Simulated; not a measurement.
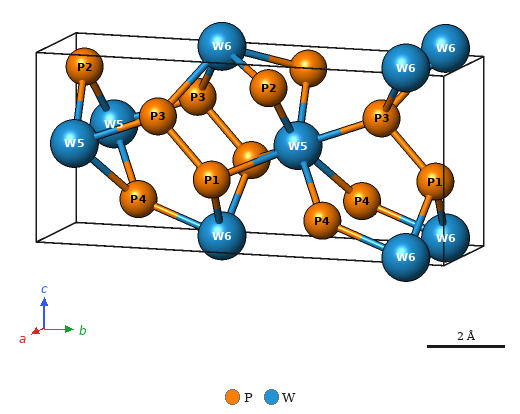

Figure 1. The input geometry (ball-and-stick view of the cell 2 times as large as that of the calculation, set on its symmetry axes, seen slightly off an axis; atoms are numbered from 1 in the order of the input). Near neighbours in the crystal (not all of them lie inside the picture): P has 1 P at 2.19 Å and 4 W at 2.41 to 2.56 Å; P has 1 P at 2.19 Å and 3 W at 2.47 to 2.63 Å; W has 7 P at 2.41 to 2.63 Å.

# Run report: WP$_{2}$, single-point calculation

System: WP$_{2}$ (Cmc2₁, 6 atoms in the cell).
Method: DFT PBE, scalar-relativistic, plane waves, PAW, no spin polarisation.

The structure derives from an entry of the Crystallography Open Database. Figures and captions count atoms from 1; the log counts them from 0 in places.

**Output**
```
Engine: dft, aarch64-unknown-linux-gnu
Pseudopotentials: kind: paw
Pseudopotential: P, paw, valence charge 5, recommended cutoff 420 eV (normal), P.paw
Pseudopotential: W, paw, valence charge 14, recommended cutoff 420 eV (normal), W.paw
Functional definition: PBE
  parameter kappa = 0.804
  parameter beta = 0.06672455060314922
  exchange = pbe_x(kappa = kappa, mu = beta*pi^2/3)
  correlation = pbe_c(beta = beta)
Crystal: 6 atoms, lattice volume = 91.926 Å³
Basis set: ecut = 420 eV, 1779 PW (Γ), exchange–correlation on 80×80×72 points (8 copies of the dense FFT grid, shifted against one another)
Bands: 30, of which v1, the nominal top of the filled ones, is band 24 counted from 1 (23 counted from 0)
Symmetry: 4 space group operations
Space group: Cmc21 (ITA 36), of the structure as read, at distance tolerance 4.5e-5 Å
k-points: 39 of 144 (time reversal used)
Non-local potential: P, projectors of the file, l = 0: 2, l = 1: 2, l = 2: 2
Non-local potential: W, projectors of the file, l = 0: 3, l = 1: 2, l = 2: 2, l = 3: 1
PAW form: soft (Blöchl's): semilocal exchange-correlation on the pseudo side does not see the compensation charge
PAW one-centre angular grid: P, 110 points (default); XC on 64 Gauss nodes
PAW one-centre angular grid: W, 590 points (default); XC on 64 Gauss nodes
Initial density: superposition of atomic densities (neutral atoms: chi_scale 0, normalization atom), corrected by the library's trained network
Initial wavefunctions: pseudopotential atomic-orbital guess
Functional: x = pbe(κ = 0.804, μ = 0.2195149727645171), c = pbe(β = 0.06672455060314922)
SCF iter   1: F=—  HF=-23794.380684 eV  |F-HF|=—  |Δ(HF+E_count)|=         —  Δρ=7.16e-3  dr2=4.57e-2  ethr=1.77e-3  ⟨swp⟩=6.2  Hψ=5683  notcnv=0
preconditioner: auto → Kerker (q_TF=auto, 2.448 Å⁻¹)  [metal: Δε(μ)=0.087 eV  Ē_g=7.689 eV  σ=0.150 eV  W_gap=0.32  n_scr=22 (ndim 8)  ℏωp=21.9 eV  f_vac=0.000  D(μ)=1.42/eV (n_scr^D=8)]
SCF iter   2: F=—  HF=-23794.377119 eV  |F-HF|=—  |Δ(HF+E_count)|=   3.57e-3  Δρ=3.86e-3  dr2=1.27e-2  ethr=9.52e-5  ⟨swp⟩=1.3  Hψ=1495  notcnv=0
SCF iter   3: F=—  HF=-23794.376197 eV  |F-HF|=—  |Δ(HF+E_count)|=   9.22e-4  Δρ=4.91e-4  dr2=2.66e-4  ethr=2.65e-5  ⟨swp⟩=2.0  Hψ=1598  notcnv=0
SCF iter   4: F=—  HF=-23794.376179 eV  |F-HF|=—  |Δ(HF+E_count)|=   1.85e-5  Δρ=1.14e-4  dr2=1.11e-5  ethr=5.55e-7  ⟨swp⟩=2.0  Hψ=1734  notcnv=0
SCF iter   5: F=—  HF=-23794.376178 eV  |F-HF|=—  |Δ(HF+E_count)|=   8.01e-8  Δρ=2.11e-5  dr2=6.37e-7  ethr=2.32e-8  ⟨swp⟩=2.4  Hψ=1744  notcnv=0
SCF iter   6: F=-23794.376179 eV  HF=-23794.376179 eV  |F-HF|=1.88e-9  |Δ(HF+E_count)|=   5.41e-8  Δρ=4.90e-6  dr2=3.17e-8  ethr=2.08e-10  ⟨swp⟩=9.5  Hψ=5809  notcnv=0
SCF 1 converged in 6 iterations: F = -23794.376179 eV  dr2 = 3.17e-8
  greatest PAW one-centre occupation: 1.000 electrons in one spin orbital (limit 2), on the W atom at site 5 (counted from 0), in its partial waves of l = 0
```

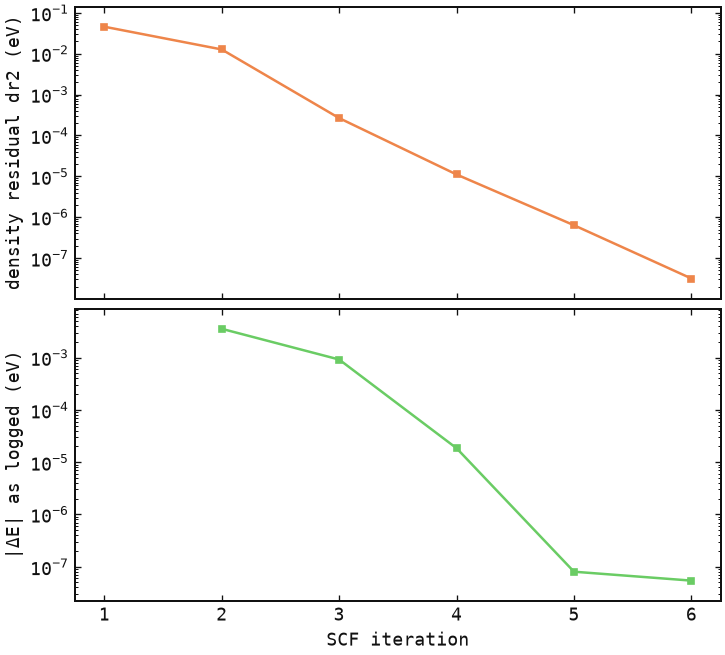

Figure 2. Convergence of the self-consistent field: density residual dr2 and size of the energy change against the SCF iteration. The residual falls at every step.

```
SCF converged after 6 iterations
Free energy (F): -23794.376179 eV
Harris-Foulkes:  -23794.376179 eV  (|F-HF|=1.88e-9)
Internal energy: -23794.360183 eV  (E = F + TS)
E sigma→0 (E₀):  -23794.368181 eV
Entropy (-TS):   -0.015995 eV (-2.666 meV/atom)
Fermi energy:    14.723291 eV
--- Per-component energies (eV) ---
  E_band       = -234.236520
  E_kinetic    = 1190.794485
  E_local      = -2184.871057  (includes V_loc(G=0)·N_el)
  E_nonlocal   = 134.660781
  E_hartree    = 816.140734
  E_xc         = -783.683992
  E_vxc        = -726.052189  (∫ρ·V_xc dr)
  E_paw        = -19402.716059  (= ΣΔE_a)
  E_vpaw       = -281.053480  (= ΣTr[D̂ρ^β])
  E_aug_tail   = -0.000106  (compensation charges beyond the density's cutoff)
  E_ewald      = -3564.684969
  E_smearing   = -0.015995  (= −TS)
  E_closure    = 0.000000  (closes the sum)
  Σ components = -23794.376179   (vs F -23794.376179, Δ=0.00e0)
--- Forces (eV/Å), atoms counted from 1 ---
  atom   1  P      0.00000000     0.11175094     1.31828214
  atom   2  P      0.00000000    -0.11175094     1.31828214
  atom   3  P      0.00000000     0.36236593     0.91728947
  atom   4  P      0.00000000    -0.36236593     0.91728947
  atom   5  W      0.00000000     0.13999362    -2.23556450
  atom   6  W      0.00000000    -0.13999362    -2.23556450
  max |Σ_I F_I| component: 1.42e-5 eV/Å
--- Stress (GPa, compression-positive) ---
       -1.759175       0.000000       0.000000
        0.000000      -6.229918       0.000000
        0.000000       0.000000      -2.007947
  P = ⅓ Tr σ = -3.3323 GPa (-33.323 kbar)
--- Band table (eV; the first three rows and the last of 39) ---
  k-point 0: bands = ["-59.4513", "-59.4462", "-23.8091", "-23.7938", "-23.7645", "-23.6944", "-23.6712", "-23.6319", "-0.3214", "2.3015", "4.3281", "5.1689", "7.2690", "8.2354", "9.5158", "10.0658", "10.5523", "11.8012", "11.8319", "12.0685", "12.6715", "13.0306", "13.5834", "13.7844", "14.8251", "15.9115", "15.9131", "16.7718", "17.1882", "18.7729"]
  k-point 1: bands = ["-59.4505", "-59.4469", "-23.8069", "-23.7960", "-23.7594", "-23.7162", "-23.6545", "-23.6330", "0.0358", "2.0406", "4.3709", "4.3717", "7.5176", "8.0142", "9.0607", "11.0794", "11.1731", "11.3965", "11.6278", "12.1798", "13.0405", "13.4935", "13.5919", "14.3929", "15.0145", "15.7226", "16.0707", "16.8492", "17.2236", "18.4311"]
  k-point 2: bands = ["-59.4487", "-59.4487", "-23.8014", "-23.8014", "-23.7428", "-23.7428", "-23.6392", "-23.6392", "1.0033", "1.0033", "4.2930", "4.2930", "7.1893", "7.1893", "10.9556", "10.9556", "11.2533", "11.2533", "11.8328", "11.8328", "13.3863", "13.3863", "14.5722", "14.5722", "15.3543", "15.3543", "16.2564", "16.2564", "18.2283", "18.2283"]
  k-point 38: bands = ["-59.4487", "-59.4487", "-23.8014", "-23.8014", "-23.7457", "-23.7457", "-23.6364", "-23.6364", "1.5224", "1.5224", "2.9962", "2.9962", "8.9293", "8.9293", "10.4000", "10.4000", "11.4861", "11.4861", "11.7913", "11.7913", "12.6184", "12.6184", "13.7339", "13.7339", "15.5977", "15.5977", "17.0639", "17.0639", "17.5652", "17.5652"]
```

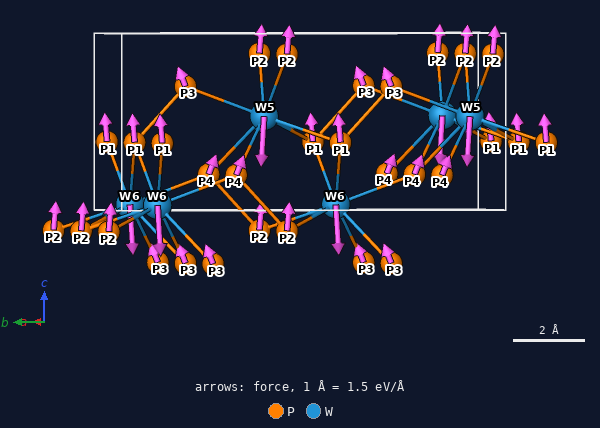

Figure 3. Forces on the atoms as pink arrows (ball-and-stick view of the cell 2 times as large as that of the calculation, set on its symmetry axes, seen at an oblique angle; bonded neighbours outside the cell are drawn too; atoms are numbered from 1 in the order of the input). The largest act on W5, W6 (2.24 eV/Å); P1, P2 (1.32 eV/Å); P3, P4 (0.99 eV/Å). The geometry is not a stationary point of this energy.

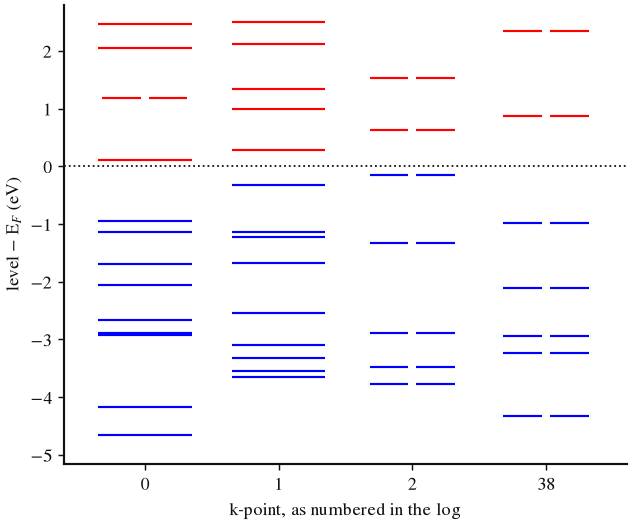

Figure 4. Kohn–Sham levels near the Fermi level (dotted) at the few k-points that the log prints; levels within 0.02 eV of each other stand side by side. The system is metallic on the full mesh.

This output came from the following input.

**Input**
```yaml
crystal:
  lattice:
    - [1.6080850206, -5.6583369212, 0.0]
    - [1.6080850206, 5.6583369212, 0.0]
    - [0.0, 0.0, 5.0513860112]
  atoms:
    - { symbol: P, position: [0.5696145756, 0.4303854244, 0.3828106233] }
    - { symbol: P, position: [0.4303854244, 0.5696145756, 0.8828106233] }
    - { symbol: P, position: [0.7017865952, 0.2982134048, 0.7000215162] }
    - { symbol: P, position: [0.2982134048, 0.7017865952, 0.2000215162] }
    - { symbol: W, position: [0.906732677, 0.093267323, 0.531455615] }
    - { symbol: W, position: [0.093267323, 0.906732677, 0.031455615] }
basis:
  ecutwfc: 420
kpoints:
  mp_grid: { grid: [6, 6, 4] }
hamiltonian:
  xc: pbe
scf:
  occupations: { method: gaussian, width: 0.15 }
output:
  forces: true
  stress: true
  eigenvalues: true
```

Command:
```bash
dft run input.yaml --threads 4 --pin off --max-ram 8192MiB --backend cpu --events-out ev --progress --plain --runs-dir out
```

**Results in brief**

| quantity | value |
| --- | --- |
| outcome | converged |
| space group (tolerance 0.01 Å) | Cmc2₁ (36) |
| electrons treated | 48 |
| free energy | −23794.3762 eV |
| Fermi energy | 14.723 eV |
| gap on the k-point mesh | none (metallic) |
| pressure | −3.33 GPa |
| largest force (length of the vector) | 2.240 eV/Å |
| hardware | 4 threads of Arm Neoverse V2, 24 GiB of memory available, shared host |
| wall time | 2 s (CPU time 7.4 s) |
| peak memory | 0.39 GiB |

**Notes**

Spin–orbit coupling is left out, which matters for W.
